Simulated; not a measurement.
# Magnetic state of CrSBr from several starts

A self-consistent run ends on one state, which hangs on the start. Several orders of CrSBr are therefore started and their energies compared.

Calculated with an electronic-structure code; PBEsol with U = 3.5 eV on Cr d; plane-wave spin-polarised DFT, collinear, default PAW files, self-consistent single point.

**What experiment says.**

For CrSBr, layered orthorhombic van der Waals (vapour-grown plate-shaped single crystal, 5 K), “Spin waves and magnetic exchange Hamiltonian in CrSBr” (2022, arxiv:2204.12461) gives, by single crystal neutron diffraction refinement: moment (static ordered moment per Cr) 3.56 ± 0.02 μB [refined moment exceeds the spin-only 3 muB; authors attribute the excess to a small …].

Report form: the programs' logs are mostly left out.

**1. The starting structure**

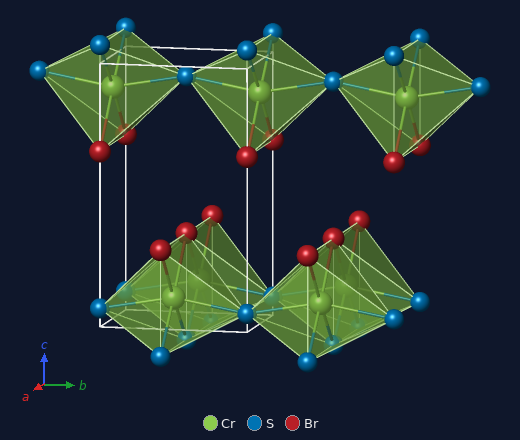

Start, viewed slightly off an axis; chromium green, sulfur blue, bromine red. 1×2×1 cells are drawn. Some periodic images of atoms are drawn too.

Structure file:

```cif
data_structure
_symmetry_space_group_name_H-M 'Pmmn:1'
_symmetry_Int_Tables_number 59
_cell_length_a 3.5405
_cell_length_b 4.7555
_cell_length_c 8.3940
_cell_angle_alpha 90.000
_cell_angle_beta 90.000
_cell_angle_gamma 90.000
_cell_volume 141.33
loop_
_atom_site_label
_atom_site_type_symbol
_atom_site_symmetry_multiplicity
_atom_site_Wyckoff_symbol
_atom_site_fract_x
_atom_site_fract_y
_atom_site_fract_z
_atom_site_occupancy
Cr1 Cr 2 b 0.50000 0.00000 0.87874 1
S1 S 2 a 0.50000 0.50000 0.92950 1
Br1 Br 2 a 0.00000 0.00000 0.66596 1
```

**2. Order 1, typed as ferro ++**

A self-consistent run from these starting moments shows which magnetic state they lead to.

All moments start parallel, the simplest order.

The input, input.yaml:

```yaml
crystal:
  lattice:
    - [3.54045614, 0.0, 0.0]
    - [0.0, 4.75547185, 0.0]
    - [0.0, 0.0, 8.39404235]
  atoms:
    - { symbol: Cr, position: [0.5, 0.0, 0.8787434], spin: 3.0 }
    - { symbol: Cr, position: [0.0, 0.5, 0.1212566], spin: 3.0 }
    - { symbol: S, position: [0.5, 0.5, 0.92950143] }
    - { symbol: S, position: [0.0, 0.0, 0.07049857] }
    - { symbol: Br, position: [0.0, 0.0, 0.66595786] }
    - { symbol: Br, position: [0.5, 0.5, 0.33404214] }
magnetization:
  spin_polarized: true
kpoints:
  mp_grid: { grid: [8, 6, 4] }
hamiltonian:
  xc: pbesol
  hubbard: { sites: [{ species: Cr, l: d, u_eff: 3.5 }] }
scf:
  occupations: { method: fermi_dirac, width: 0.1 }
checkpoint:
  write: ground.run
  compress: false
  write_wavefunctions: false
  write_every: 100000
```

The run is started by

```sh
dft run input.yaml --threads 4 --pin off --max-ram 15360MiB --backend cpu --events-out ev --progress --plain --runs-dir out
```

The job ended after 15 s (4 threads of Arm Neoverse V2, shared host; peak memory 0.84 GiB; 57 s of CPU time).

Site moment by atom:

| atom | site moment (μB) |
| --- | --- |
| Cr1 | 2.95 |
| Cr2 | 2.95 |
| S3 | -0.23 |
| S4 | -0.23 |
| Br5 | -0.07 |
| Br6 | -0.07 |

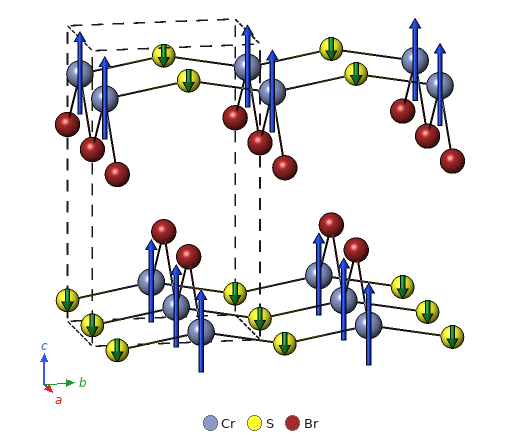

Site moment as arrows, the longest 2.95 μB. Up and down stand for the sign. Arrows give size and sign along the axis of quantisation, drawn up and down the page. Each arrow also spans its atom, so small moments look longer than they are. The two directions have two colours. 2×2×1 cells are drawn. Some periodic images of atoms are drawn too.

The run ends ferromagnetic, with moments up to 2.95 μB.

**3. Start 2: antiferro +−**

Opposed moments come next; the k mesh has the same density, so that energies compare.

To compare like with like, the orbital state of the lowest run so far is carried over.

The input, input.yaml:

```yaml
crystal:
  lattice:
    - [3.54045614, 0.0, 0.0]
    - [0.0, 4.75547185, 0.0]
    - [0.0, 0.0, 8.39404235]
  atoms:
    - { symbol: Cr, position: [0.5, 0.0, 0.8787434], spin: 3.0 }
    - { symbol: Cr, position: [0.0, 0.5, 0.1212566], spin: -3.0 }
    - { symbol: S, position: [0.5, 0.5, 0.92950143] }
    - { symbol: S, position: [0.0, 0.0, 0.07049857] }
    - { symbol: Br, position: [0.0, 0.0, 0.66595786] }
    - { symbol: Br, position: [0.5, 0.5, 0.33404214] }
magnetization:
  spin_polarized: true
kpoints:
  mp_grid: { grid: [8, 6, 4] }
hamiltonian:
  xc: pbesol
  hubbard:
    occupation_matrices:
      a0_more:
        matrix:
          - [0.8643, 0.0, 0.0, -0.2078, 0.0]
          - [0.0, 0.5404, 0.0, 0.0, 0.0]
          - [0.0, 0.0, 0.98, 0.0, 0.0]
          - [-0.2078, 0.0, 0.0, 0.6327, 0.0]
          - [0.0, 0.0, 0.0, 0.0, 0.987]
      a0_less:
        matrix:
          - [0.1028, 0.0, 0.0, 0.0747, 0.0]
          - [0.0, 0.2474, 0.0, 0.0, 0.0]
          - [0.0, 0.0, 0.062, 0.0, 0.0]
          - [0.0747, 0.0, 0.0, 0.1986, 0.0]
          - [0.0, 0.0, 0.0, 0.0, 0.0626]
      a1_more:
        matrix:
          - [0.8643, 0.0, 0.0, -0.2078, 0.0]
          - [0.0, 0.5404, 0.0, 0.0, 0.0]
          - [0.0, 0.0, 0.98, 0.0, 0.0]
          - [-0.2078, 0.0, 0.0, 0.6327, 0.0]
          - [0.0, 0.0, 0.0, 0.0, 0.987]
      a1_less:
        matrix:
          - [0.1028, 0.0, 0.0, 0.0747, 0.0]
          - [0.0, 0.2474, 0.0, 0.0, 0.0]
          - [0.0, 0.0, 0.062, 0.0, 0.0]
          - [0.0747, 0.0, 0.0, 0.1986, 0.0]
          - [0.0, 0.0, 0.0, 0.0, 0.0626]
    sites:
      - { site: 0, l: d, u_eff: 3.5, starting_ns: [{ spin: up, occupation_matrix: a0_more }, { spin: down, occupation_matrix: a0_less }] }
      - { site: 1, l: d, u_eff: 3.5, starting_ns: [{ spin: up, occupation_matrix: a1_less }, { spin: down, occupation_matrix: a1_more }] }
scf:
  occupations: { method: fermi_dirac, width: 0.1 }
  lower_state_search: "off"
checkpoint:
  write: ground.run
  compress: false
  write_wavefunctions: false
  write_every: 100000
```

Run time: 25 s. Hardware: 4 threads; peak memory 0.81 GiB.

Site moment by atom:

| atom | site moment (μB) |
| --- | --- |
| Cr1 | 2.90 |
| Cr2 | -2.90 |
| S3 | 0.04 |
| S4 | -0.04 |
| Br5 | -0.06 |
| Br6 | 0.06 |

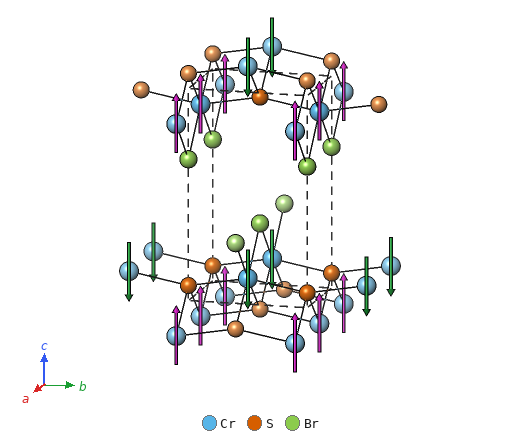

Site moment as arrows, the longest 2.90 μB. Up and down stand for the sign. Arrows give size and sign along the axis of quantisation, drawn up and down the page. The two directions have two colours. Some periodic images of atoms are drawn too.

The run ends antiferromagnetic, with moments up to 2.90 μB, 21.9 meV an atom above the first run in free energy.

**4. Start 3: antiferro q=(1/2,1/2,0) +−+−**

Wavevectors q are in fractions of the reciprocal vectors of the first cell as typed.

The shells start from the occupation matrices of the lowest run so far, in the hope that the orders share one orbital state.

This order needs a doubled cell of 12 atoms.

input.yaml, as its differences from that of step 3:

```diff
@@ -2,11 +2,17 @@
   lattice:
-    - [3.54045614, 0.0, 0.0]
-    - [0.0, 4.75547185, 0.0]
+    - [7.08091228, 0.0, 0.0]
+    - [3.54045614, 4.75547185, 0.0]
     - [0.0, 0.0, 8.39404235]
   atoms:
-    - { symbol: Cr, position: [0.5, 0.0, 0.8787434], spin: 3.0 }
-    - { symbol: Cr, position: [0.0, 0.5, 0.1212566], spin: -3.0 }
+    - { symbol: Cr, position: [0.25, 0.0, 0.8787434], spin: 3.0 }
+    - { symbol: Cr, position: [0.75, 0.0, 0.8787434], spin: -3.0 }
+    - { symbol: Cr, position: [0.75, 0.5, 0.1212566], spin: 3.0 }
+    - { symbol: Cr, position: [0.25, 0.5, 0.1212566], spin: -3.0 }
+    - { symbol: S, position: [0.0, 0.5, 0.92950143] }
     - { symbol: S, position: [0.5, 0.5, 0.92950143] }
     - { symbol: S, position: [0.0, 0.0, 0.07049857] }
+    - { symbol: S, position: [0.5, 0.0, 0.07049857] }
     - { symbol: Br, position: [0.0, 0.0, 0.66595786] }
+    - { symbol: Br, position: [0.5, 0.0, 0.66595786] }
+    - { symbol: Br, position: [0.0, 0.5, 0.33404214] }
     - { symbol: Br, position: [0.5, 0.5, 0.33404214] }
@@ -15,3 +21,3 @@
 kpoints:
-  mp_grid: { grid: [8, 6, 4] }
+  mp_grid: { grid: [5, 6, 3] }
 hamiltonian:
@@ -50,3 +56,5 @@
       - { site: 0, l: d, u_eff: 3.5, starting_ns: [{ spin: up, occupation_matrix: a0_more }, { spin: down, occupation_matrix: a0_less }] }
-      - { site: 1, l: d, u_eff: 3.5, starting_ns: [{ spin: up, occupation_matrix: a1_less }, { spin: down, occupation_matrix: a1_more }] }
+      - { site: 1, l: d, u_eff: 3.5, starting_ns: [{ spin: up, occupation_matrix: a0_less }, { spin: down, occupation_matrix: a0_more }] }
+      - { site: 2, l: d, u_eff: 3.5, starting_ns: [{ spin: up, occupation_matrix: a1_more }, { spin: down, occupation_matrix: a1_less }] }
+      - { site: 3, l: d, u_eff: 3.5, starting_ns: [{ spin: up, occupation_matrix: a1_less }, { spin: down, occupation_matrix: a1_more }] }
 scf:
```

Elapsed: 17 s, on 4 threads; peak memory 1.5 GiB.

Site moment by atom:

| atom | site moment (μB) |
| --- | --- |
| Cr1 | 2.90 |
| Cr2 | -2.90 |
| Cr3 | 2.90 |
| Cr4 | -2.90 |
| S5 | 0.00 |
| S6 | 0.00 |
| S7 | 0.00 |
| S8 | 0.00 |
| Br9 | 0.00 |
| Br10 | 0.00 |
| Br11 | 0.00 |
| Br12 | 0.00 |

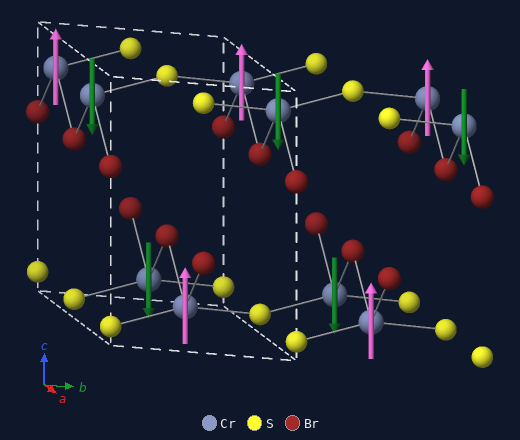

Site moment as arrows, the longest 2.90 μB. Up and down stand for the sign. Arrows give size and sign along the axis of quantisation, drawn up and down the page. The two directions have two colours. Bonds to atoms that aren't drawn are left out. 1×2×1 cells are drawn. Some periodic images of atoms are drawn too.

The run ends antiferromagnetic, with moments up to 2.90 μB, 24.2 meV an atom above the first run in free energy.

**5. Start 4: antiferro q=(0,1/2,0) +−+−**

The density is converged from the given moments; the state reached depends on that start.

The shells start from the occupation matrices of the lowest run so far, in the hope that the orders share one orbital state.

This order needs a doubled cell of 12 atoms.

This run holds the same structure in another cell (a 7.081 → 3.540 Å, b 5.929 → 9.511 Å, γ 53.3 → 90.0°).

input.yaml, the sections that differ from step 4:

```yaml
crystal:
  lattice:
    - [3.54045614, 0.0, 0.0]
    - [0.0, 9.5109437, 0.0]
    - [0.0, 0.0, 8.39404235]
  atoms:
    - { symbol: Cr, position: [0.5, 0.0, 0.8787434], spin: 3.0 }
    - { symbol: Cr, position: [0.5, 0.5, 0.8787434], spin: -3.0 }
    - { symbol: Cr, position: [0.0, 0.25, 0.1212566], spin: 3.0 }
    - { symbol: Cr, position: [0.0, 0.75, 0.1212566], spin: -3.0 }
    - { symbol: S, position: [0.5, 0.25, 0.92950143] }
    - { symbol: S, position: [0.5, 0.75, 0.92950143] }
    - { symbol: S, position: [0.0, 0.0, 0.07049857] }
    - { symbol: S, position: [0.0, 0.5, 0.07049857] }
    - { symbol: Br, position: [0.0, 0.0, 0.66595786] }
    - { symbol: Br, position: [0.0, 0.5, 0.66595786] }
    - { symbol: Br, position: [0.5, 0.25, 0.33404214] }
    - { symbol: Br, position: [0.5, 0.75, 0.33404214] }
kpoints:
  mp_grid: { grid: [8, 3, 4] }
# magnetization, hamiltonian, scf, checkpoint: as in step 4
```

Run time: 18 s. Hardware: 4 threads; peak memory 1.6 GiB.

The run ends antiferromagnetic, with moments up to 2.94 μB, 13.8 meV an atom above the first run in free energy.

**6. Start 5: antiferro q=(1/2,0,0) +−+−**

The shells start from the occupation matrices of the lowest run so far, in the hope that the orders share one orbital state.

The cell is doubled to 12 atoms to hold this order.

This run holds the same structure in another cell (a 3.540 → 7.081 Å, b 9.511 → 4.755 Å).

input.yaml, the sections that differ from step 5:

```yaml
crystal:
  lattice:
    - [7.08091228, 0.0, 0.0]
    - [0.0, 4.75547185, 0.0]
    - [0.0, 0.0, 8.39404235]
  atoms:
    - { symbol: Cr, position: [0.25, 0.0, 0.8787434], spin: 3.0 }
    - { symbol: Cr, position: [0.75, 0.0, 0.8787434], spin: -3.0 }
    - { symbol: Cr, position: [0.0, 0.5, 0.1212566], spin: 3.0 }
    - { symbol: Cr, position: [0.5, 0.5, 0.1212566], spin: -3.0 }
    - { symbol: S, position: [0.25, 0.5, 0.92950143] }
    - { symbol: S, position: [0.75, 0.5, 0.92950143] }
    - { symbol: S, position: [0.0, 0.0, 0.07049857] }
    - { symbol: S, position: [0.5, 0.0, 0.07049857] }
    - { symbol: Br, position: [0.0, 0.0, 0.66595786] }
    - { symbol: Br, position: [0.5, 0.0, 0.66595786] }
    - { symbol: Br, position: [0.25, 0.5, 0.33404214] }
    - { symbol: Br, position: [0.75, 0.5, 0.33404214] }
kpoints:
  mp_grid: { grid: [4, 6, 4] }
# magnetization, hamiltonian, scf, checkpoint: as in step 5
```

Wall time 25 s (4 threads); peak memory 1.8 GiB.

The run ends antiferromagnetic, with moments up to 2.89 μB, 21.5 meV an atom above the first run in free energy.

**7. The states side by side**

Lowest of the starts tried; no proof of the ground state. Ranking, by row:

| typed order | final state | order kept | energy over the lowest (meV an atom) | energy (meV a magnetic atom) | largest moment (μB) | net moment (μB a cell) | atoms |
| --- | --- | --- | --- | --- | --- | --- | --- |
| ferro ++ | ferromagnetic | yes | 0 | 0 | 2.95 | 6.001 | 6 |
| antiferro q=(0,1/2,0) +-+- | antiferromagnetic | yes | 13.81 | 41.42 | 2.943 | 0 | 12 |
| antiferro q=(1/2,0,0) +-+- | antiferromagnetic | yes | 21.52 | 64.56 | 2.888 | 0 | 12 |
| antiferro +- | antiferromagnetic | yes | 21.93 | 65.78 | 2.898 | 0 | 6 |
| antiferro q=(1/2,1/2,0) +-+- | antiferromagnetic | yes | 24.22 | 72.66 | 2.903 | 0 | 12 |

**8. Do the couplings give these energies?**

Couplings from a run on the lowest state (constrained moments), the nearest shells, then any above a tenth of the largest J:

| pair | distance (Å) | mean J (meV) | range within the shell (meV) |
| --- | --- | --- | --- |
| Cr–Cr | 3.54 | 8.59 | 0 |
| Cr–Cr | 3.60 | 7.86 | 0 |
| Cr–Cr | 4.76 | 2.78 | 0 |
| Cr–Cr | 5.93 | -0.153 | 0 |
| Cr–Cr | 6.16 | 0.0633 | 0 |
| Cr–Cr | 7.02 | 0.0341 | 0 |
| Cr–Cr | 7.08 | -0.689 | 0 |
| Cr–Cr | 7.63 | 0.452 | 0 |

With E = −Σ J e·e over ordered pairs, summed pair by pair out to 11.94 Å, the orders cost (meV a magnetic atom):

| typed order | self-consistent | from the couplings |
| --- | --- | --- |
| ferro ++ | 0.0 | 0.0 |
| antiferro q=(0,1/2,0) +-+- | 41.4 | 43.5 |
| antiferro q=(1/2,0,0) +-+- | 64.6 | 66.8 |
| antiferro +- | 65.8 | 67.2 |
| antiferro q=(1/2,1/2,0) +-+- | 72.7 | 79.2 |

**9. Outcome**

```yaml
lowest_state_found: ferromagnetic (typed ferro ++)
largest_site_moment_in_that_state: 2.95 μB
net_moment_a_cell_in_that_state: 6 μB
next_state: antiferromagnetic, 41.4 meV a magnetic atom higher
```

In words: Of the runs that finished, the ferromagnetic state from the start «ferro ++» lies lowest, with moments up to 2.95 μB, 41 meV a magnetic atom below the next, an antiferromagnetic state. The moments on Cr change by no more than 3 % between the orders, so they keep their size. The couplings rank the orders as the self-consistent runs do; the largest miss is 6.49 meV, on an order at 72.7 meV.

**Limits.** The k meshes of the cells are not all equivalent, which blurs small differences. Only 5 distinct collinear end states were compared; further patterns, canted and longer-period orders are not in the ranking. Computed site moments are spin alone, inside a sphere; measured ones hold the orbital part as well. The cell is a computed entry of a database, at its computed volume; whether it is the phase that this substance takes at low temperature was not checked, so the results belong to this structure alone.

Computed beside measured:

| quantity | measured | PBEsol with U = 3.5 eV on Cr d |
| --- | --- | --- |
| moment (Cr) (μB) | 3.56 | 2.95 (-17.1 %) |

Measured values from arxiv:2204.12461 (2022).

Verdict: The moment is off by -17.1 %. No cell relaxation is part of this session.

[Logs and program files are shortened in this print: banners, set-up blocks, solver, clock and traceback lines can be left out without a mark of their own.]

[Logs are printed without paths, hosts, clocks, repeated set-up lines and the standing remarks that a program may print on its own settings, such as how far it seeks lower states.]

[Hosts, paths, dates, database ids (printed as entryN), source tags and the programs' standing remarks are cut or masked in the printed files.]

[Where a cell is said to come from a database of computed structures, the database is the Materials Project.]
